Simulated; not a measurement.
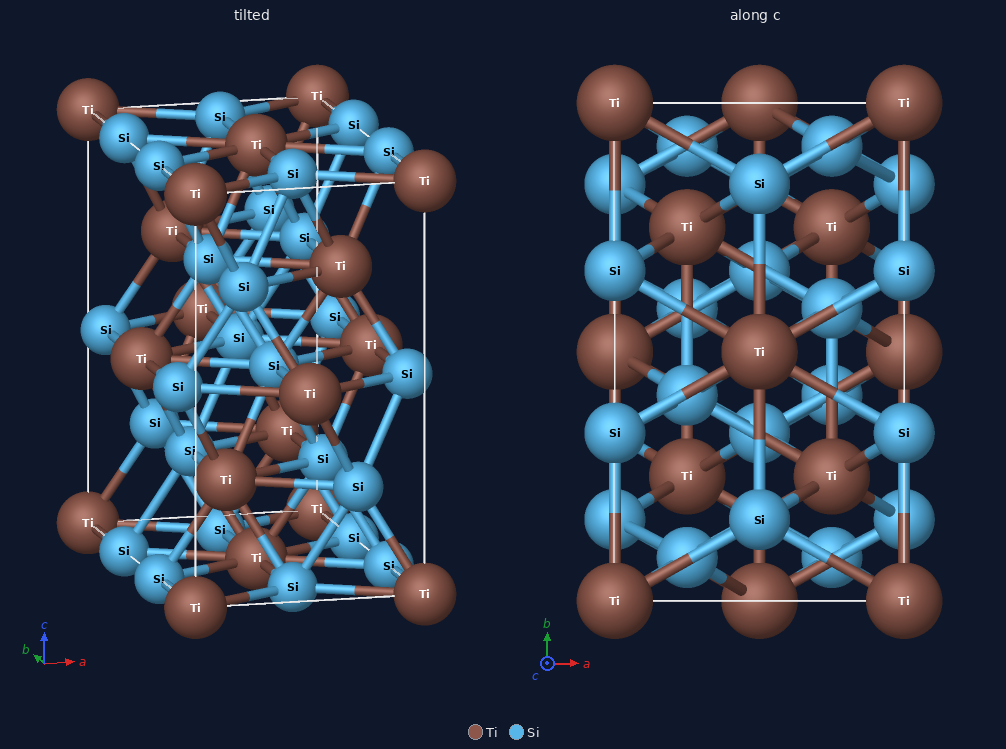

Ball-and-stick drawing of the structure, looking slightly off an axis and along the c axis. One conventional unit cell is framed, with atoms on its boundary repeated. Cell: a = 4.81 Å, b = 8.27 Å, c = 8.56 Å, α = 90.00°, β = 90.00°, γ = 90.00°.

Provenance: a structure as deposited in the Crystallography Open Database. Earlier steps of the study, as a rule a relaxation of our own, may have changed the cell and positions, so they can lie some per cent off the listed ones. It was run through an electronic-structure code as a DFT input.

Summary of the structure:

Its composition is TiSi2. The lattice is face-centred orthorhombic and the space group Fddd (No. 70). The cell holds 24 atoms (8 Ti, 16 Si), Z = 8. Counting contacts within bonding distance, the coordination numbers are Ti 10 and Si 7. Not all metal-metal contacts are counted.

Method used: unnamed code, DFT PBE, scalar-relativistic, plane waves, PAW. It ran with a 420 eV plane-wave basis, k-points about 0.17 Å⁻¹ apart, Gaussian smearing of 0.1 eV, no spin polarisation.

Does it come out as a metal, or with a gap?

A metal: bands cross the Fermi level.

State the Bader charges by element.

Ti +1.15 e; Si -0.58 e.

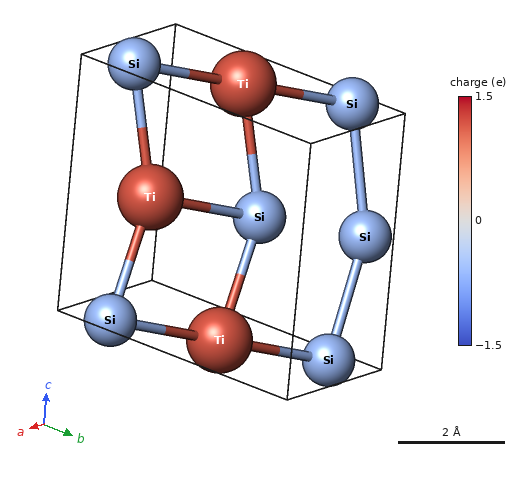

The atoms coloured by those charges. The run's cell of 6 atoms is drawn in a reduced setting, so axes and origin can differ from the first picture.

Is the structure relaxed at this level of theory?

Yes. All forces vanish to within 0.01 eV/Å. The pressure is 0.0 GPa, close to zero.
